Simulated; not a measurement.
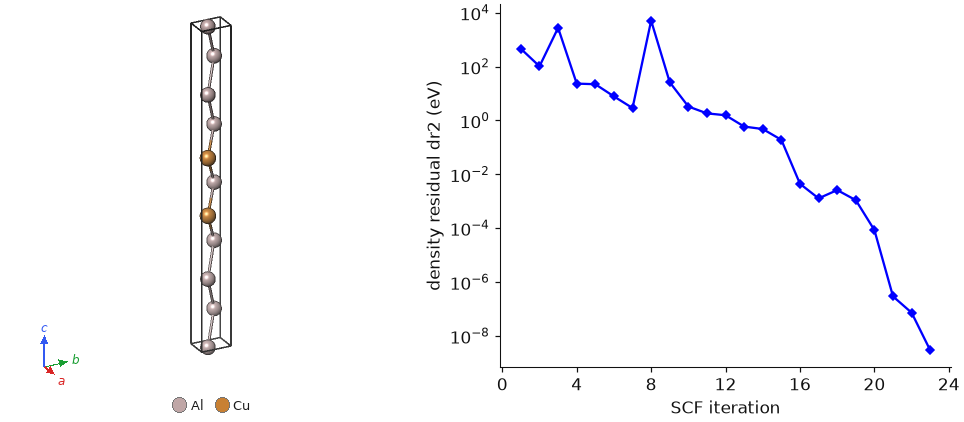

Beside the plot: the structure in its conventional cell.

The plot shows the SCF iterations of a calculation: density residual dr2. dr2 is the charge part; the magnetisation has a residual of its own.

Al4Cu (10 atoms in the cell), run with an electronic-structure code.

```
crystal:
  lattice:
    - [2.8240861599, 0.0, 0.0]
    - [-1.4120430799, 2.4457303569, 0.0]
    - [0.0, 0.0, 22.430946884]
  atoms:
    - { symbol: Al, position: [0.3333333333, 0.6666666667, 0.8940494259], spin: 0.2 }
    - { symbol: Al, position: [0.3333333333, 0.6666666667, 0.1059505741], spin: 0.2 }
    - { symbol: Al, position: [0.3333333333, 0.6666666667, 0.31869089], spin: 0.2 }
    - { symbol: Al, position: [0.3333333333, 0.6666666667, 0.5], spin: 0.2 }
    - { symbol: Al, position: [0.3333333333, 0.6666666667, 0.68130911], spin: 0.2 }
    - { symbol: Al, position: [0.6666666667, 0.3333333333, 0.0], spin: 0.2 }
    - { symbol: Al, position: [0.6666666667, 0.3333333333, 0.2128143074], spin: 0.2 }
    - { symbol: Al, position: [0.6666666667, 0.3333333333, 0.7871856926], spin: 0.2 }
    - { symbol: Cu, position: [0.6666666667, 0.3333333333, 0.4100535671], spin: 0.2 }
    - { symbol: Cu, position: [0.6666666667, 0.3333333333, 0.5899464329], spin: 0.2 }
basis:
  ecutwfc: 420
kpoints:
  mp_grid: { grid: [18, 18, 2] }
hamiltonian:
  xc: pbe
scf:
  occupations: { method: gaussian, width: 0.1 }
  mixing: { algorithm: broyden, beta: 0.5, ndim: 16 }
output:
  forces: true
  eigenvalues: true
  stress: true
magnetization:
  spin_polarized: true
```

Launched with:
```bash
dft run input.yaml --threads 1 --pin off --max-ram 2560MiB --backend cpu --events-out ev --progress --plain --runs-dir out
```

### Did the calculation converge?

Converged, in 23 iterations. The residual falls unevenly and jumps up by a factor of two or more 3 times on the way down, most sharply at step 8 (by about 3 orders of magnitude). The program keeps the magnetisation out of the quasi-Newton mixer until iteration 7 and then restarts the mixer with it.

Timing: the run behind this (10 atoms in its input) took 4.5 min of wall time on one thread of Intel Xeon at 2.7 GHz, with a peak memory of 0.9 GiB. The host was shared with other jobs. The program was a development build.
